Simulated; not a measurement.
# Migration path: V_Li in Li₆Br₃N

A Li vacancy in Li₆Br₃N (P2₁/c), in a supercell of 40 atoms with charge −1. A path for a Li atom between two relaxed sites was found by the nudged elastic band method with seven images, the highest of which climbs to the saddle (PBEsol). Points are images; the line only guides the eye.

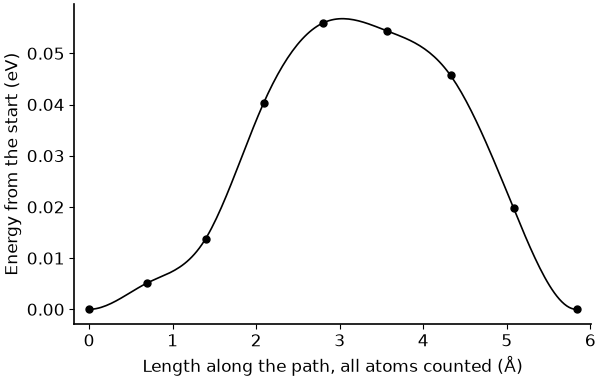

The barrier is 0.06 eV, the same both ways to within 0.01 eV. At the highest image the moving Li atom is 1.83 Å from its nearest neighbour, an N atom, against 1.85 Å at the start. With an assumed attempt frequency of 10¹³ per second, that means about 1.1 × 10¹² hops per second at 300 K. No image-charge correction is applied; it largely cancels along a path at fixed charge. The host's structure is taken as given; whether Li₆Br₃N has it at room conditions isn't tested.

Unless a measurement is named, the values are calculated.

Measured cost: 4.8 min on 4 threads of Intel Xeon Platinum 8259CL at 2.50GHz (Skylake/Cascade Lake), shared host (nudged elastic band, PBEsol, Li23Br12N4, 39 atoms, charge -1, k-mesh 1×1×1, cutoff 420 eV).
